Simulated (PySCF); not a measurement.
# RPA@PBE/STO-6G run of CHNO (isocyanic acid)

What is the vertical singlet–triplet gap of CHNO (isocyanic acid) at RPA@PBE/STO-6G? The job is set up through a Python script.

The results are computed with PySCF 2.14.0.

**What is known from experiment.**

Double ionization of gaseous HNCO, studied in an effusive jet by photoelectron–photoelectron coincidence at a photon energy of 40.8 eV, sets in at 32.2 ± 0.2 eV and peaks at 32.8 ± 0.3 eV [1]. The peak is reported as the vertical energy, and is therefore the figure to set beside a calculation at the neutral geometry. With the help of a calculation, the band is assigned to the ³A″ ground state of HNCO²⁺, formed by removing one electron each from the 2a″ and 9a′ orbitals [1]. The vertical triple ionization energy is 65 ± 1 eV, derived from spectral onsets in multi-electron coincidence measurements involving C 1s hole and core–valence states [1].

Infrared bands of the monomer isolated in solid argon at 10 K lie at 3511.5 cm⁻¹ (N–H stretch, in a region containing a Fermi resonance doublet), 770.0 cm⁻¹ (HNC bend) and 573.5 cm⁻¹ (NCO bend) [4]. The antisymmetric NCO stretch is at 2259.0 cm⁻¹ [3][4]. For the N–H stretch, anharmonicity places the observed fundamental well below the harmonic frequency, and the argon matrix lowers it by roughly a further 30 cm⁻¹ from the gas-phase position.

A pure HNCO multilayer on gold at 17 K, examined by reflection–absorption infrared spectroscopy, absorbs at 2240 cm⁻¹ (N=C=O asymmetric stretch) and at 3231, 3362 and 3554 cm⁻¹, all three assigned to N–H stretching [2]. These bands belong to the molecular solid and not to the free molecule; hydrogen bonding probably accounts for the two lower N–H positions. The 3554 cm⁻¹ band lies above that of the argon-isolated monomer, which is unusual for a hydrogen-bonded N–H stretch and makes its assignment doubtful.

Sources

[1] "Double and triple ionization of isocyanic acid" (2019, arXiv:1908.11441)
[2] "Hydrogenation at low temperatures does not always lead to saturation: the case of HNCO" (2015, arXiv:1502.03282)
[3] "Structure and IR Spectroscopic Properties of HNCO Complexes with SO2 Isolated in Solid Argon" (2021, doi:10.3390/molecules26216441)
[4] "Experimental FTIR-MI and Theoretical Studies of Isocyanic Acid Aggregates" (2023, doi:10.3390/molecules28031430)

This is context; the session makes no direct comparison.

### 1 The structure to begin with

CHNO: 4 atoms, total charge 0, spin state singlet. As SMILES, `N=C=O`. Geometry: relaxed at PBE0-D4/def2-TZVP.

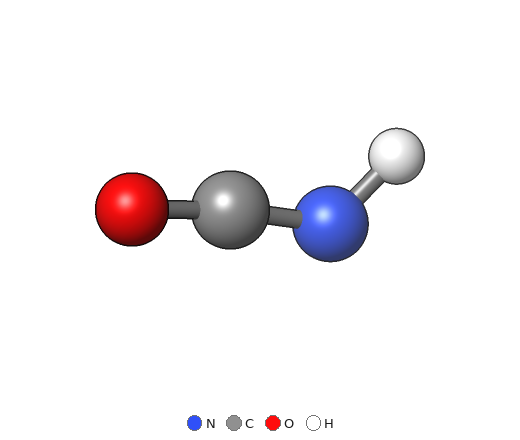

The structure, seen from a chosen angle (nitrogen blue, carbon grey, oxygen red, hydrogen white).

### 2 A single-point energy at RPA@PBE/STO-6G

Contents of run.py:

```python
from pyscf import gto, dft
from pyscf.gw.rpa import RPA

molecule = gto.Mole()
molecule.atom = [
    ('N', (0.505000, -0.390800, -0.422600)),
    ('C', (-0.462300, 0.160800, 0.046400)),
    ('O', (-1.461800, 0.645200, 0.383400)),
    ('H', (1.419000, -0.415200, -0.007200)),
]
molecule.max_memory = 1860
molecule.basis = 'sto-6g'
molecule.verbose = 3
molecule.build()

calc0 = dft.RKS(molecule)
calc0.xc = 'pbe'
calc0.conv_tol = 1e-10
calc0.grids.level = 5
calc0.kernel()
if not calc0.converged:
    calc0 = calc0.newton().run(calc0.mo_coeff, calc0.mo_occ)

rpa = RPA(calc0, frozen=3)
rpa.kernel()
e_exx = calc0.to_hf().energy_tot(calc0.make_rdm1())
etot = e_exx + rpa.e_corr
print('E = %.10f Eh' % etot)
```

Started as:

```sh
OMP_NUM_THREADS=1 python run.py
```

The log of the run:

```text
converged SCF energy = -167.833798061586

WARN: Even tempered Gaussians are generated as DF auxbasis for  N H C O

E(RPA) = -167.398848855284  E_corr = -0.317100981707621  E_hf = -167.081747873577
E = -167.4016381771 Eh
```

It took 2.9 s on 1 thread of Arm Neoverse V2, shared host; peak memory 0.19 GiB.

### 3 The triplet, same level

Contents of job.py:

```python
from pyscf import gto, dft
from pyscf.gw.urpa import URPA

mol = gto.Mole()
mol.atom = [
    ('N', (0.505000, -0.390800, -0.422600)),
    ('C', (-0.462300, 0.160800, 0.046400)),
    ('O', (-1.461800, 0.645200, 0.383400)),
    ('H', (1.419000, -0.415200, -0.007200)),
]
mol.spin = 2
mol.verbose = 3
mol.basis = 'sto-6g'
mol.max_memory = 1860
mol.build()

mf = dft.UKS(mol, xc='pbe')
mf.grids.level = 5
mf.conv_tol = 1e-10
mf.kernel()
if not mf.converged:
    mf = mf.newton().run(mf.mo_coeff, mf.mo_occ)

rpa = URPA(mf, frozen=3)
rpa.kernel()
e_exx = mf.to_hf().energy_tot(mf.make_rdm1())
energy = e_exx + rpa.e_corr
print('Final energy', energy)
```

Started as:

```sh
OMP_NUM_THREADS=1 python job.py
```

The log of the run:

```text
WARN: HOMO 0.0217668818465087 >= LUMO -0.275402838710847

WARN: HOMO 0.10823853180208 >= LUMO -0.112801739115745

WARN: HOMO 0.0653084371992481 >= LUMO -0.140239216871556

WARN: HOMO 0.0702658496827319 >= LUMO -0.156460452141551

WARN: HOMO 0.0646558136474138 >= LUMO -0.156369218174175

WARN: HOMO 0.0660801206284343 >= LUMO -0.154706901987125

WARN: HOMO 0.0657927622820154 >= LUMO -0.154700949066368

WARN: HOMO 0.0658248370307608 >= LUMO -0.154652554756674

WARN: HOMO 0.0658254809873849 >= LUMO -0.154652015883278

WARN: HOMO 0.0658285505983252 >= LUMO -0.154651343844062

WARN: HOMO 0.0658288541289586 >= LUMO -0.154652687671907

WARN: HOMO 0.0658282812504901 >= LUMO -0.154652927178287

WARN: HOMO 0.0658284563103623 >= LUMO -0.154652771629166

converged SCF energy = -167.607125265333  <S^2> = 2.0066707  2S+1 = 3.0044438

WARN: Even tempered Gaussians are generated as DF auxbasis for  H N O C

E(URPA) = -167.171685086141  E_corr = -0.263659917016274  E_hf = -166.908025169125
Final energy -167.17503060143144
```

It took 4.8 s on 1 thread of Arm Neoverse V2, shared host; peak memory 0.19 GiB.

### 4 What came out

At RPA@PBE/STO-6G, 3 core orbitals frozen:

| quantity | value |
| --- | --- |
| singlet: total energy | -167.40164 Eh |
| singlet: dipole moment (PBE Kohn–Sham density) | 1.64 D |
| singlet: HOMO energy (PBE Kohn–Sham orbitals) | -4.41 eV |
| singlet: LUMO energy (PBE Kohn–Sham orbitals) | 1.90 eV |
| singlet: HOMO–LUMO gap (PBE Kohn–Sham orbitals) | 6.31 eV |
| singlet: RPA correlation energy (valence) | -317.1 mEh |
| triplet: total energy | -167.17503 Eh |
| triplet: dipole moment (PBE Kohn–Sham density) | 1.44 D |
| triplet: RPA correlation energy (valence) | -263.7 mEh |
| triplet: ⟨S²⟩ | 2.007 |
| vertical energy of the triplet above the singlet | 6.166 eV |

**Reading.** At this shape the triplet lies 6.17 eV (595 kJ/mol) above the singlet. Mulliken charges (triplet) of the mean-field density run from -0.24 on N1 to +0.19 on H4; they depend strongly on the basis.
